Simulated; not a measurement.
# W4S6: single-point calculation

- system: W4S6, multiplicity 3
- method: UKS r2SCAN-D4/def2-TZVP

The geometry comes from this level: r2SCAN-D4/def2-SVP.

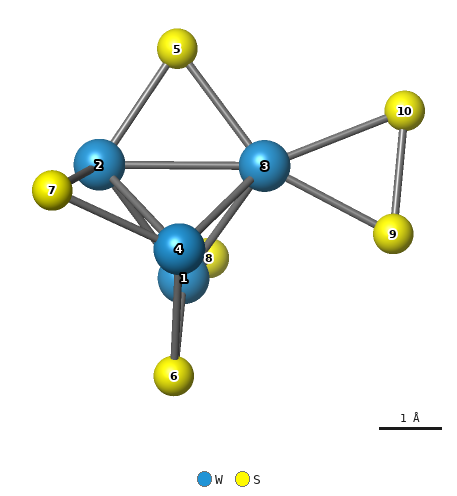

*The input geometry (ball-and-stick view, seen at a tilt; atoms are numbered from 1 in the order of the input). Sticks mark near contacts.*

Bond lengths as drawn: S–S 2.05 Å, S–W 2.15 to 2.47 Å and W–W 2.47 to 2.67 Å.

### Input
```yaml
crystal:
  periodic: [false, false, false]
  atoms:
    - {symbol: W, position_ang: [0.725642, -1.273839, -0.791029]}
    - {symbol: W, position_ang: [-1.323527, 0.161777, -1.460876]}
    - {symbol: W, position_ang: [0.369566, 0.874993, 0.478551]}
    - {symbol: W, position_ang: [-1.569463, -0.734987, 0.831079]}
    - {symbol: S, position_ang: [-0.553783, 2.298921, -1.194686]}
    - {symbol: S, position_ang: [-0.535845, -2.769547, 0.606037]}
    - {symbol: S, position_ang: [-3.406431, -0.368607, -0.560888]}
    - {symbol: S, position_ang: [2.542437, -0.925102, -1.881465]}
    - {symbol: S, position_ang: [1.791292, 0.394454, 2.294929]}
    - {symbol: S, position_ang: [1.960122, 2.341947, 1.678359]}
basis:
  gaussian: {orbitals: def2-TZVP, initial_orbitals: start.molden}
magnetization: {spin_polarized: true, initial_magnetization: 2}
hamiltonian: {xc: r2scan, dispersion: d4}
scf: {omitted_lower_state_checks: [starts]}
output: {orbitals: {seedname: orbitals}}
```

Machine: 4 threads of Arm Neoverse V1, 23 GiB of memory available, shared host.

Run as:
```bash
dft run in.yaml --threads 4 --pin off --events-out ev --progress --plain --max-ram 6963MiB
```

### Log
```
Functional definition: r2SCAN
  name "r2SCAN"
  cite "Furness, Kaplan, Ning, Perdew & Sun, J. Phys. Chem. Lett. 11, 8208 (2020) doi:10.1021/acs.jpclett.0c02405"
  cite "Furness, Kaplan, Ning, Perdew & Sun, J. Phys. Chem. Lett. 11, 9248 (2020) doi:10.1021/acs.jpclett.0c03077"
  parent r2scan
  parameter k0 = 0.174
  parameter k1 = 0.065
  parameter a1 = 4.9479
  exchange = r2scan_x(k0 = k0, k1 = k1, a1 = a1)
  correlation = r2scan_c
these checks for a lower state are left out or cut short: starts
2862 factors; their error is unknown
mean field evaluation 1: about -72328.0060 eV, gradient 1.0e1 eV
mean field evaluation 2: about -72328.1629 eV, gradient 2.8e-1 eV
mean field evaluation 4: about -72328.1247 eV, gradient 2.9e-2 eV
mean field evaluation 8: about -72328.1247 eV, gradient 2.3e-5 eV
mean field -72328.12470249 eV, -2658.0095570527 hartree, gradient 1.1e-5 eV, S^2 2.079569; 0 other end points of the search recorded, 0 dependent functions left out
reference -72328.12472214 eV, -2658.0095577748 hartree; 77, 75 occupied and 305, 307 virtual orbitals, 2862 factors
Total energy: -72328.37956316 eV, -2658.0189230096 hartree
Checks for a lower state left out: starts
```

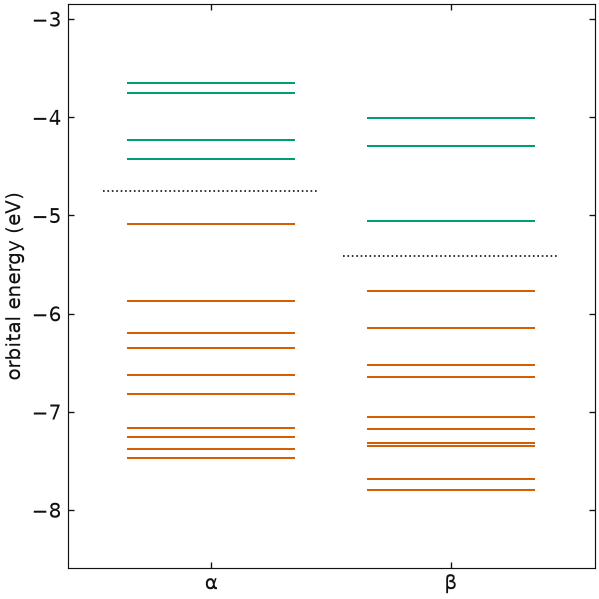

*Orbital energies near the frontier for α and β spins; the dotted line parts filled from empty levels, and levels within 0.02 eV of each other stand side by side.*

α: highest filled −5.09 eV, lowest empty −4.42 eV, 0.67 eV apart; β: highest filled −5.77 eV, lowest empty −5.05 eV, 0.72 eV apart.

### Summary

| quantity | value |
| --- | --- |
| outcome | converged |
| total energy | −72328.3796 eV |
| mean-field energy | −72328.1247 eV |
| dispersion energy | −0.2548 eV |
| ⟨S²⟩ | 2.080 |
| SCF solution under orbital rotations | stable |
| HOMO (either spin) | −5.09 eV |
| LUMO (either spin) | −5.05 eV |
| wall time | 1.8 min (CPU time 7 min) |
| peak memory | 1.7 GiB |
